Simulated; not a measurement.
# Collinear magnetic orders of hypothetical ScV2Pb2, part 2 of 2

Does hypothetical ScV2Pb2 prefer parallel or opposed moments?

Plane-wave spin-polarised DFT; first run at LDA; each input names its own settings.

So far: Starting point; A first, coarse relaxation; Relaxing the structure.

## Step 3: Relaxing the structure (continued)

Level of this step: LDA; plane-wave spin-polarised DFT, collinear, default PAW files, relaxation of atoms and cell.

Relaxation path:

| step | energy less that of the first step (eV) | largest force component (eV/Å) | pressure (GPa) | volume (Å³) |
| --- | --- | --- | --- | --- |
| 1 | 0.0000 | 0.0326 | 0.15 | 96.57 |
| 2 | 0.0004 | 0.0984 | -0.18 | 96.97 |
| 3 | -0.0003 | 0.0018 | -0.01 | 96.73 |
| 4 | -0.0004 | 0.0080 | -0.05 | 96.77 |
| 5 | -0.0005 | 0.0006 | -0.07 | 96.78 |
| 6 | -0.0005 | 0.0005 | 0.00 | 96.71 |
| 7* | -0.0006 | 0.0005 | 0.00 | 96.71 |

Relaxation steps marked * repeat the geometry before them on a plane-wave basis chosen anew for their cell, so energy and pressure can jump there. Relaxation step 2 was tried and not accepted.

The run keeps the 16 symmetry operations that it works with, so distortions that break them were not tested.

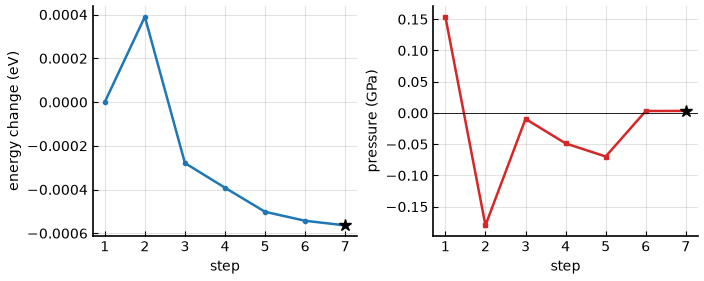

Energy and pressure along the relaxation. Stars mark steps on a basis chosen anew.

| conventional cell, symmetrised | before | after | change |
| --- | --- | --- | --- |
| a (Å) | 3.744 | 3.733 | -0.3 % |
| b (Å) | 3.744 | 3.733 | -0.3 % |
| c (Å) | 13.778 | 13.879 | +0.7 % |
| volume (Å³/atom) | 19.31 | 19.34 | +0.2 % |

The cell grew by 0.2 % in volume.

## Step 4: Start 1: ferro ++

The first start has every moment pointing the same way.

File input.yaml:

```yaml
crystal:
  lattice:
    - [-1.86658183, 1.86658183, 6.93965602]
    - [1.86658183, -1.86658183, 6.93965602]
    - [1.86658183, 1.86658183, -6.93965602]
  atoms:
    - { symbol: Sc, position: [0.0, 0.0, 0.0] }
    - { symbol: V, position: [0.75, 0.25, 0.5], spin: 1.5 }
    - { symbol: V, position: [0.25, 0.75, 0.5], spin: 1.5 }
    - { symbol: Pb, position: [0.6070562, 0.6070562, 0.0] }
    - { symbol: Pb, position: [0.3929438, 0.3929438, 0.0] }
magnetization:
  spin_polarized: true
kpoints:
  mp_grid: { grid: [14, 14, 14] }
hamiltonian:
  xc: lda
scf:
  occupations: { method: fermi_dirac, width: 0.15 }
  lower_state_search: "off"
checkpoint:
  write: ground.run
  compress: false
  write_wavefunctions: false
  write_every: 100000
```

Run with:

```console
> dft run input.yaml --threads 2 --pin off --max-ram 5120MiB --backend cpu --events-out ev --progress --plain --runs-dir out
```

Numbers of over 12 decimals in the logs are rounded to 6 here.

The program printed:

```text
[...]
Crystal: 5 atoms, lattice volume = 96.715 Å³
Basis set: ecut = 420 eV, 1891 PW (Γ), FFT grids on a1+a3, a2+a3, a3
Bands: 42, of which v1, the nominal top of the filled ones, is band 33 counted from 1 (32 counted from 0)
Symmetry: 16 space group operations
[...]
k-points: 244 of 2744
[...]
Starting moments: Σ|m| = 3 μB on 2 of 5 sites
[...]
SCF iter   1: F=—  HF=-31017.402530 eV  |F-HF|=—  |Δ(HF+E_count)|=         —  Δρ=7.95e-2 (↑3.73e-2 ↓7.95e-2)  dr2=4.04e1  dr2_m=6.46e-1  M=1.569 μB ∫|m|=2.077 μB  β_m=0.30  ethr=3.10e-3  ⟨swp⟩=6.5  Hψ=81071  notcnv=0
[...]
SCF iter  19: F=-31013.727133 eV  HF=-31013.727133 eV  |F-HF|=1.52e-9  |Δ(HF+E_count)|=  1.49e-10  Δρ=4.86e-7 (↑4.86e-7 ↓3.82e-7)  dr2=1.58e-9  dr2_m=2.95e-11  M=-0.000 μB ∫|m|=0.000 μB  ethr=7.41e-12  ⟨swp⟩=1.0  Hψ=43600  notcnv=0
[...]
SCF 1 converged in 19 iterations: F = -31013.727133 eV  dr2 = 1.58e-9
[...]
SCF converged after 19 iterations
Magnetization: -0.0000 μB (32.5000 up, 32.5000 down)
Absolute magnetization: 0.0000 μB (∫|ρ↑−ρ↓|, with the PAW one-centre terms)
[...]
Per-site moments (μB) at R_I (Å): [(-3.132615792148973e-6, 1.249545), (-2.0528086645950217e-6, 1.088895), (-2.0528086646678357e-6, 1.088895), (1.7497130300787595e-7, 1.123654), (1.7497130309712456e-7, 1.123654)]
Free energy (F): -31013.727133 eV
[...]
Internal energy: -31013.422729 eV  (E = F + TS)
E sigma→0 (E₀):  -31013.574931 eV
Entropy (-TS):   -0.304403 eV (-60.881 meV/atom)
Fermi energy:    14.184160 eV
[...]
```

It took 1.7 min on 2 threads of Arm Neoverse V2, shared host; peak memory 1.3 GiB.

The column dr2 measures how far the density is from self-consistency, as an energy; F and HF (Harris–Foulkes) agree once it is small.

The site moment vanishes on all atoms.

The run ends non-magnetic by the rule used here (no moment over 0.15 μB; the largest is 0.000).

## Step 5: Run 2 (antiferro +−)

Now an order with opposed moments, at the same cutoff and smearing.

input.yaml, as its differences from that of step 4:

```diff
@@ -8,3 +8,3 @@
     - { symbol: V, position: [0.75, 0.25, 0.5], spin: 1.5 }
-    - { symbol: V, position: [0.25, 0.75, 0.5], spin: 1.5 }
+    - { symbol: V, position: [0.25, 0.75, 0.5], spin: -1.5 }
     - { symbol: Pb, position: [0.6070562, 0.6070562, 0.0] }
```

The program printed:

```text
[...]
Crystal: 5 atoms, lattice volume = 96.715 Å³
Basis set: ecut = 420 eV, 1891 PW (Γ), FFT grids on a1+a3, a2+a3, a3
Bands: 42, of which v1, the nominal top of the filled ones, is band 33 counted from 1 (32 counted from 0)
Symmetry: 8 space group operations
[...]
k-points: 244 of 2744 (time reversal used)
[...]
Starting moments: Σ|m| = 3 μB on 2 of 5 sites
Starting magnetic order: antiferromagnet; an inversion exchanges its spin sublattices: spin-degenerate at every k-point
[...]
SCF iter   1: F=—  HF=-31017.684325 eV  |F-HF|=—  |Δ(HF+E_count)|=         —  Δρ=5.62e-2 (↑5.62e-2 ↓5.62e-2)  dr2=3.82e1  dr2_m=1.24e-1  M=0.000 μB ∫|m|=2.780 μB  β_m=0.30  ethr=3.10e-3  ⟨swp⟩=6.5  Hψ=81921  notcnv=0
[...]
SCF iter  27: F=-31013.727133 eV  HF=-31013.727133 eV  |F-HF|=6.18e-11  |Δ(HF+E_count)|=   1.01e-9  Δρ=1.65e-7 (↑1.33e-7 ↓1.65e-7)  dr2=1.25e-10  dr2_m=5.82e-12  M=-0.000 μB ∫|m|=0.000 μB  ethr=3.21e-12  ⟨swp⟩=1.3  Hψ=53048  notcnv=0
[...]
SCF 1 converged in 27 iterations: F = -31013.727133 eV  dr2 = 1.25e-10
[...]
SCF converged after 27 iterations
Magnetization: -0.0000 μB (32.5000 up, 32.5000 down)
Absolute magnetization: 0.0000 μB (∫|ρ↑−ρ↓|, with the PAW one-centre terms)
[...]
Per-site moments (μB) at R_I (Å): [(1.6132880600216108e-7, 1.249545), (5.776049398048835e-7, 1.088895), (-2.03446365465455e-6, 1.088895), (1.7556026663600624e-8, 1.123654), (1.7556026839108905e-8, 1.123654)]
Free energy (F): -31013.727133 eV
[...]
Internal energy: -31013.422729 eV  (E = F + TS)
E sigma→0 (E₀):  -31013.574931 eV
Entropy (-TS):   -0.304404 eV (-60.881 meV/atom)
Fermi energy:    14.184166 eV
[...]
```

It took 3.8 min on 2 threads; peak memory 1.4 GiB.

The site moment vanishes on all atoms.

The run ends non-magnetic by the rule used here (no moment over 0.15 μB; the largest is 0.000).

## Step 6: Outcome

| Quantity | Value |
| --- | --- |
| lowest state found | non-magnetic |
| starts that kept a moment | 0 of 2 |

None of the 2 starts keeps a moment, so these runs find no magnetism at this level; orders in larger cells may still exist. The runs' energies spread over under 0.001 meV an atom. Over both relaxations the volume changed by +0.3 %. The shortest V–V distance went from 2.94 to 2.64 Å.

What this leaves open: Only free energies at a smearing of 0.15 eV are compared; with states at the Fermi level the differences shift at zero width. Only the starts of this study were tried, which is no proof of the ground state: further patterns and wavevectors are not in the ranking. The program's own search for lower states was off in the run that this rests on. The compound is invented; its stability against other structures was not tested.

[Logs and program files are shortened in this print: banners, set-up blocks, solver, clock and traceback lines can be left out without a mark of their own.]

[Logs are printed without paths, hosts, clocks, repeated set-up lines and the standing remarks that a program may print on its own settings, such as how far it seeks lower states.]

[Hosts, paths, dates, database ids (printed as entryN), source tags and the programs' standing remarks are cut or masked in the printed files.]

[Where a cell is said to come from a database of computed structures, the database is the Materials Project.]
